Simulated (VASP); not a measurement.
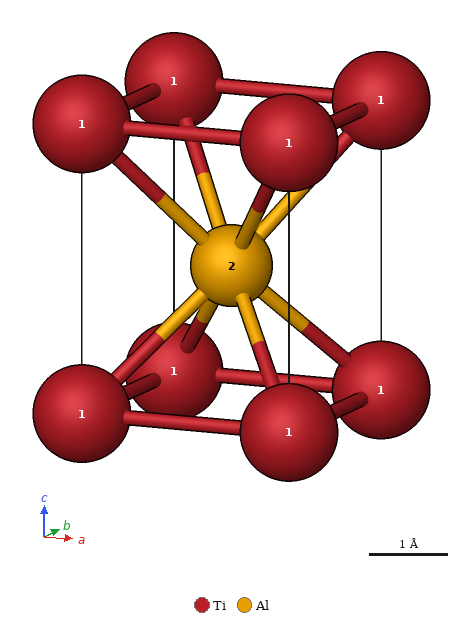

Figure 1. The input geometry (ball-and-stick view of the cell of the calculation, seen slightly off an axis; atoms are numbered from 1 in the order of the input).

## Run report: TiAl, single-point calculation

The run: single-point calculation of TiAl (P4mm, 2 atoms in the cell). Method and program: Kohn-Sham DFT of a periodic cell, PBE, VASP PAW PBE potentials, recommended, no spin polarisation (VASP 6.6.1).

The structure derives from an entry of the Crystallography Open Database. It belongs to a series of runs on one base structure; here: a random strain and shift of atoms, as far as a chosen symmetry allows.

INCAR
```
SYSTEM = TiAl
ALGO = Normal
EDIFF = 1E-6
ENCUT = 520
GGA = PE
ISIF = 2
ISMEAR = 0
LASPH = .TRUE.
LCHARG = .FALSE.
LREAL = .FALSE.
LWAVE = .FALSE.
NBANDS = 14
NELM = 100
PREC = Accurate
SIGMA = 0.1
```

KPOINTS
```
k-points
0
G
  12 12 10
  0 0 0
```

POSCAR
```
TiAl
1.0
    2.9151555120      0.0000000000      0.0000000000
    0.0000000000      2.9151555120      0.0000000000
    0.0000000000      0.0000000000      3.8051627040
Ti Al
1 1
Direct
    0.0000000000      0.0000000000      0.0147816018
    0.5000000000      0.5000000000      0.4852183982
```

Machine: 1 thread of Intel Xeon (Granite Rapids), 176 GiB of memory available, shared host.

Command:
```bash
cat potpaw_PBE.64/Ti_sv/POTCAR potpaw_PBE.64/Al/POTCAR > POTCAR
mpirun -np 1 vasp_std > vasp.out
```

OSZICAR
```
N       E                     dE             d eps       ncg     rms          rms(c)
DAV:   1     0.993549053319E+02    0.99355E+02   -0.69455E+03  4710   0.110E+03
DAV:   2    -0.798400987366E+01   -0.10734E+03   -0.10287E+03  4896   0.303E+02
DAV:   3    -0.137892711872E+02   -0.58053E+01   -0.56497E+01  7266   0.663E+01
DAV:   4    -0.139560534893E+02   -0.16678E+00   -0.16638E+00  5296   0.100E+01
DAV:   5    -0.139625023640E+02   -0.64489E-02   -0.64479E-02  7078   0.185E+00    0.984E+00
DAV:   6    -0.124453230419E+02    0.15172E+01   -0.57682E+00  5464   0.309E+01    0.326E+00
DAV:   7    -0.123219682279E+02    0.12335E+00   -0.58847E-01  5234   0.955E+00    0.189E+00
DAV:   8    -0.123142339387E+02    0.77343E-02   -0.91635E-02  5944   0.333E+00    0.602E-01
DAV:   9    -0.123107607192E+02    0.34732E-02   -0.19807E-02  5494   0.199E+00    0.236E-01
DAV:  10    -0.123107170075E+02    0.43712E-04   -0.16560E-03  5850   0.495E-01    0.494E-02
DAV:  11    -0.123107305772E+02   -0.13570E-04   -0.21654E-04  5926   0.125E-01    0.496E-02
DAV:  12    -0.123107323036E+02   -0.17265E-05   -0.28611E-05  5570   0.667E-02    0.132E-02
DAV:  13    -0.123107308306E+02    0.14730E-05   -0.51246E-06  5320   0.328E-02    0.513E-03
DAV:  14    -0.123107309747E+02   -0.14408E-06   -0.19698E-07  2838   0.500E-03
   1 F= -.12310731E+02 E0= -.12306398E+02  d E =-.866666E-02
```

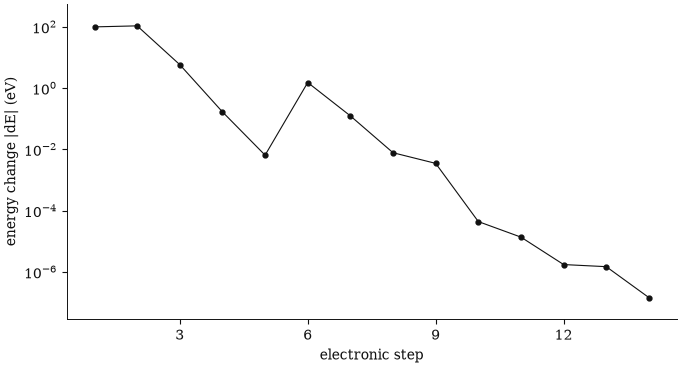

Figure 2. Convergence of the self-consistent field: energy change |dE| against the electronic step. It takes 14 electronic steps. The density is held fixed in the first few steps, and dE rises again when its update begins.

Parts of OUTCAR
```
SYSTEM = TiAl
   EDIFF = 1E-6
   ENCUT = 520
   GGA = PE
   ISIF = 2
   ISMEAR = 0
   LASPH = .TRUE.
   LREAL = .FALSE.
   NELM = 100
   PREC = Accurate

 ion  position               nearest neighbor table
   1  0.000  0.000  0.015-   2 2.73   2 2.73   2 2.73   2 2.73   2 2.88   2 2.88   2 2.88   2 2.88

   2  0.500  0.500  0.485-   1 2.73   1 2.73   1 2.73   1 2.73   1 2.88   1 2.88   1 2.88   1 2.88

  LATTYP: Found a simple tetragonal cell.
 ALAT       =     2.9151555120
 C/A-ratio  =     1.3053035038

  Lattice vectors:

 A1 = (   2.9151555120,   0.0000000000,   0.0000000000)
 A2 = (   0.0000000000,   2.9151555120,   0.0000000000)
 A3 = (   0.0000000000,   0.0000000000,   3.8051627040)

Analysis of symmetry for initial positions (statically):
=====================================================================
 Subroutine PRICEL returns:
 Original cell was already a primitive cell.

 Routine SETGRP: Setting up the symmetry group for a
 simple tetragonal supercell.

 Subroutine GETGRP returns: Found  8 space group operations
 (whereof  8 operations were pure point group operations)
 out of a pool of 16 trial point group operations.

The static configuration has the point symmetry C_4v.

Analysis of symmetry for dynamics (positions and initial velocities):
=====================================================================
 Subroutine PRICEL returns:
 Original cell was already a primitive cell.

 Routine SETGRP: Setting up the symmetry group for a
 simple tetragonal supercell.

 Subroutine GETGRP returns: Found  8 space group operations
 (whereof  8 operations were pure point group operations)
 out of a pool of 16 trial point group operations.

The dynamic configuration has the point symmetry C_4v.

 Subroutine INISYM returns: Found  8 space group operations
 (whereof  8 operations are pure point group operations),
 and found     1 'primitive' translations

----------------------------------------------------------------------------------------

                                     Primitive cell

  volume of cell :      32.3368

  direct lattice vectors                    reciprocal lattice vectors
     2.915155512  0.000000000  0.000000000     0.343034873  0.000000000  0.000000000
     0.000000000  2.915155512  0.000000000     0.000000000  0.343034873  0.000000000
     0.000000000  0.000000000  3.805162704     0.000000000  0.000000000  0.262800852

  length of vectors
     2.915155512  2.915155512  3.805162704     0.343034873  0.343034873  0.262800852

  position of ions in fractional coordinates (direct lattice)
     0.000000000  0.000000000  0.014781602
     0.500000000  0.500000000  0.485218398

  ion indices of the primitive-cell ions
   primitive index   ion index
                 1           1
                 2           2

----------------------------------------------------------------------------------------

 KPOINTS: k-points

Automatic generation of k-mesh.
 Grid dimensions read from file:
 generate k-points for:   12   12   10

 Generating k-lattice:

  Cartesian coordinates                     Fractional coordinates (reciprocal lattice)
     0.028586239  0.000000000  0.000000000     0.083333333  0.000000000  0.000000000
     0.000000000  0.028586239  0.000000000     0.000000000  0.083333333  0.000000000
     0.000000000  0.000000000  0.026280085     0.000000000  0.000000000  0.100000000

  Length of vectors
     0.028586239  0.028586239  0.026280085

  Shift w.r.t. Gamma in fractional coordinates (k-lattice)
     0.000000000  0.000000000  0.000000000

 Subroutine IBZKPT returns following result:
 ===========================================

 Found    168 irreducible k-points:

 Following reciprocal coordinates:
            Coordinates               Weight
  0.000000  0.000000  0.000000      1.000000
  0.083333  0.000000  0.000000      4.000000
  0.166667  0.000000  0.000000      4.000000
  0.250000  0.000000  0.000000      4.000000
  0.333333  0.000000  0.000000      4.000000
  0.416667  0.000000  0.000000      4.000000
  0.500000  0.000000  0.000000      2.000000
  0.083333  0.083333  0.000000      4.000000
  0.166667  0.083333  0.000000      8.000000
  0.250000  0.083333  0.000000      8.000000
  0.333333  0.083333  0.000000      8.000000
  0.416667  0.083333  0.000000      8.000000
  0.500000  0.083333  0.000000      4.000000
  0.166667  0.166667  0.000000      4.000000
  0.250000  0.166667  0.000000      8.000000
  0.333333  0.166667  0.000000      8.000000
  0.416667  0.166667  0.000000      8.000000
  0.500000  0.166667  0.000000      4.000000
  0.250000  0.250000  0.000000      4.000000
  0.333333  0.250000  0.000000      8.000000
  0.416667  0.250000  0.000000      8.000000
  0.500000  0.250000  0.000000      4.000000
  0.333333  0.333333  0.000000      4.000000
  0.416667  0.333333  0.000000      8.000000
 [... further k-points ...]
   k-points           NKPTS =    168   k-points in BZ     NKDIM =    168   number of bands    NBANDS=     14
   number of dos      NEDOS =    301   number of ions     NIONS =      2
   total plane-waves  NPLWV =  16128
   dimension x,y,z NGX =    24 NGY =   24 NGZ =   28
   dimension x,y,z NGXF=    48 NGYF=   48 NGZF=   56
   ions per type =               1   1
   NGX,Y,Z   is equivalent  to a cutoff of  13.69, 13.69, 12.23 a.u.
   NGXF,Y,Z  is equivalent  to a cutoff of  27.37, 27.37, 24.47 a.u.
 SYSTEM =  TiAl
   PREC   = accura    normal or accurate (medium, high low for compatibility)
   ISTART =      0    job   : 0-new  1-cont  2-samecut
   ICHARG =      2    charge: 1-file 2-atom 10-const
   ISPIN  =      1    spin polarized calculation?
   LNONCOLLINEAR =      F non collinear calculations
   LSORBIT =      F    spin-orbit coupling
   LASPH  =      T    aspherical Exc in radial PAW
   ENCUT  =  520.0 eV  38.22 Ry    6.18 a.u.   5.42  5.42  7.08*2*pi/ulx,y,z
   NELM   =    100;   NELMIN=  2; NELMDL= -5     # of ELM steps
   EDIFF  = 0.1E-05   stopping-criterion for ELM
   LREAL  =      F    real-space projection
   EDIFFG = 0.1E-04   stopping-criterion for IOM
   NSW    =      0    number of steps for IOM
   IBRION =     -1    ionic relax: 0-MD 1-quasi-New 2-CG
   NFREE  =      0    steps in history (QN), initial steepest desc. (CG)
   ISIF   =      2    stress and relaxation
   ISYM   =      2    0-nonsym 1-usesym 2-fastsym
   POTIM  = 0.5000    time-step for ionic-motion
   TEBEG  =    0.0;   TEEND  =   0.0 temperature during run
   PSTRESS=    0.0 pullay stress
   NELECT =      15.0000    total number of electrons
   NUPDOWN=      -1.0000    fix difference up-down
   EMIN   =  10.00;   EMAX   =-10.00  energy-range for DOS
   EFERMI =   0.00;   METHOD = LEGACY
   ISMEAR =     0;   SIGMA  =   0.10  broadening in eV -4-tet -1-fermi 0-gaus
   EFERMI_NEDOS =   21; number of points for ismear=-14 and -15
   IALGO  =     38    algorithm
   IMIX   =      4    mixing-type and parameters
     AMIX     =   0.40;   BMIX     =  1.00
     AMIX_MAG =   1.60;   BMIX_MAG =  1.00
  volume/ion in A,a.u.               =      16.17       109.11
  Fermi-wavevector in a.u.,A,eV,Ry     =   1.267281  2.394814 21.850982  1.606002
  Thomas-Fermi vector in A             =   2.400438
   LORBIT       =      0    0 simple, 1 ext, 2 COOP (PROOUT), +10 PAW based schemes
   GGA     = PE    functional components
   LHFCALC =     F    Hartree Fock is set to
   AEXX    =    0.0000 exact exchange contribution
   IVDW    =     0    specifies the selected vdW correction
   LEPSILON=     F    determine dielectric tensor
   LRPA    =     F    only Hartree local field effects (RPA)
 non-spin polarized calculation
 Gauss-broadening in eV      SIGMA  =   0.10
  energy-cutoff  :      520.00
  volume of cell :       32.34
 maximum number of plane-waves:       894
 NGX is ok and might be reduce to    24
   NGX = 11   NGY = 11   NGZ = 15

 number of electron      15.0000006 magnetization

 Free energy of the ion-electron system (eV)
  ---------------------------------------------------
  ext. energy  EPLUGINS =         0.00000000
  ---------------------------------------------------
  free energy    TOTEN  =       -12.31073097 eV

  energy without entropy =      -12.30206432  energy(sigma->0) =      -12.30639765

 E-fermi :   8.4270     XC(G=0): -11.0476     alpha+bet :-16.2778

 val. band max:        8.4199177282   @ k =   0.1667   0.0000   0.1000
 cond. band min:       8.4314966297   @ k =   0.3333   0.2500   0.2000
 fundamental gap:      0.0115789015
 Fermi energy:         8.4270077649

 k-point     1 :       0.0000    0.0000    0.0000
  band No.  band energies     occupation
      1     -48.2423      2.00000
      2     -24.6150      2.00000
      3     -24.2777      2.00000
      4     -24.2777      2.00000
      5      -0.6191      2.00000
      6       6.7185      2.00000
      7       7.4948      2.00000
      8       9.1609      0.00000
      9      10.3711      0.00000
     10      10.3711      0.00000
     11      11.3537      0.00000
     12      15.6029      0.00000
     13      15.6989      0.00000
     14      15.6989      0.00000

 k-point     2 :       0.0833    0.0000    0.0000
  band No.  band energies     occupation
      1     -48.2396      2.00000
      2     -24.6122      2.00000
      3     -24.3026      2.00000
      4     -24.2756      2.00000
      5      -0.4894      2.00000
      6       6.8047      2.00000
      7       7.5203      2.00000
      8       8.8574      0.00000
      9      10.3918      0.00000
     10      10.7225      0.00000
     11      11.2152      0.00000
     12      14.5317      0.00000
     13      15.5793      0.00000
     14      15.8931      0.00000

 k-point     3 :       0.1667    0.0000    0.0000
  band No.  band energies     occupation
      1     -48.2322      2.00000
      2     -24.6045      2.00000
      3     -24.3700      2.00000
      4     -24.2698      2.00000
      5      -0.1054      2.00000
      6       7.0220      2.00000
      7       7.5249      2.00000
      8       8.3387      1.78845
      9      10.4479      0.00000
     10      10.8778      0.00000
     11      11.3912      0.00000
     12      12.9983      0.00000
     13      15.4807      0.00000
     14      16.4143      0.00000

 k-point     4 :       0.2500    0.0000    0.0000
  band No.  band energies     occupation
      1     -48.2221      2.00000
      2     -24.5940      2.00000
      3     -24.4610      2.00000
      4     -24.2618      2.00000
      5       0.5194      2.00000
      6       7.0115      2.00000
      7       7.5119      2.00000
      8       7.8574      2.00000
      9      10.4543      0.00000
     10      10.5541      0.00000
     11      11.8622      0.00000
     12      12.3466      0.00000
     13      15.2616      0.00000
     14      17.1617      0.00000

 k-point     5 :       0.3333    0.0000    0.0000
  band No.  band energies     occupation
      1     -48.2119      2.00000
      2     -24.5835      2.00000
      3     -24.5510      2.00000
      4     -24.2538      2.00000
      5       1.3652      2.00000
      6       6.1580      2.00000
      7       7.4505      2.00000
      8       7.8133      2.00000
      9      10.1241      0.00000
     10      10.6190      0.00000
     11      11.8318      0.00000
     12      13.1152      0.00000
     13      14.8859      0.00000
     14      18.0784      0.00000

 [... the levels of 18 k-points are left out ...]

 k-point    24 :       0.4167    0.3333    0.0000
  band No.  band energies     occupation
      1     -48.1750      2.00000
      2     -24.5790      2.00000
      3     -24.5460      2.00000
      4     -24.5075      2.00000
      5       3.8727      2.00000
      6       6.1459      2.00000
      7       7.7887      2.00000
      8       8.0567      2.00000
      9       8.7501      0.00000
     10       9.2616      0.00000
     11      11.9702      0.00000
     12      14.0001      0.00000
     13      15.4175      0.00000
     14      15.5373      0.00000

 [... further k-points ...]

------------------------ aborting loop because EDIFF is reached ----------------------------------------

  FORCE on cell =-STRESS in cart. coord.  units (eV):
  Direction    XX          YY          ZZ          XY          YZ          ZX
  --------------------------------------------------------------------------------------
  -------------------------------------------------------------------------------------
  Total       -0.2612255     -0.2612255      1.0002314      0.0000000      0.0000000      0.0000000
  in kB      -12.9428341    -12.9428341     49.5580697      0.0000000      0.0000000      0.0000000
  external PRESSURE =       7.8908005 kB  Pullay stress =       0.0000000 kB

 VOLUME and BASIS-vectors are now :
 -----------------------------------------------------------------------------
  energy-cutoff  :      520.00
  volume of cell :       32.34
      direct lattice vectors                 reciprocal lattice vectors
     2.915155512  0.000000000  0.000000000     0.343034873  0.000000000  0.000000000
     0.000000000  2.915155512  0.000000000     0.000000000  0.343034873  0.000000000
     0.000000000  0.000000000  3.805162704     0.000000000  0.000000000  0.262800852

 POSITION                                       TOTAL-FORCE (eV/Angst)
 -----------------------------------------------------------------------------------
      0.00000      0.00000      0.05625        -0.000000      0.000000     -0.741706
      1.45758      1.45758      1.84633         0.000000     -0.000000      0.741706
 -----------------------------------------------------------------------------------
    total drift:                                0.000000      0.000000      0.000601

  FREE ENERGIE OF THE ION-ELECTRON SYSTEM (eV)
  ---------------------------------------------------
  free  energy   TOTEN  =       -12.3107309747 eV

  energy  without entropy=      -12.3020643175  energy(sigma->0) =      -12.30639765
```

CONTCAR
```
TiAl
   1.00000000000000
     2.9151555120000001    0.0000000000000000    0.0000000000000000
     0.0000000000000000    2.9151555120000001    0.0000000000000000
     0.0000000000000000    0.0000000000000000    3.8051627039999998
  Ti              Al
     1     1
Direct
     0.0000000000000000    0.0000000000000000    0.0147816018000029
     0.5000000000000000    0.5000000000000000    0.4852183981999971

  0.00000000E+00  0.00000000E+00  0.00000000E+00
  0.00000000E+00  0.00000000E+00  0.00000000E+00
```

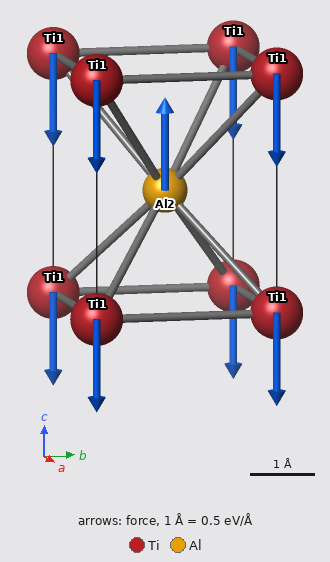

Figure 3. Forces on the atoms as blue arrows (ball-and-stick view of the cell of the calculation, seen slightly off an axis; atoms are numbered from 1 in the order of the input). The largest act on Ti1 (0.74 eV/Å); Al2 (0.74 eV/Å). The geometry is not a stationary point of this energy.

Results in brief

```json
{"quantity": "outcome", "value": "converged"}
{"quantity": "space group (tolerance 0.01 Å)", "value": "P4mm (99)"}
{"quantity": "electrons treated", "value": "15"}
{"quantity": "free energy", "value": "−12.3107 eV"}
{"quantity": "Fermi energy", "value": "8.427 eV"}
{"quantity": "gap on the k-point mesh", "value": "none (metallic)"}
{"quantity": "pressure", "value": "0.79 GPa"}
{"quantity": "largest force (length of the vector)", "value": "0.742 eV/Å"}
{"quantity": "wall time", "value": "21 s"}
{"quantity": "peak memory", "value": "0.2 GiB"}
```
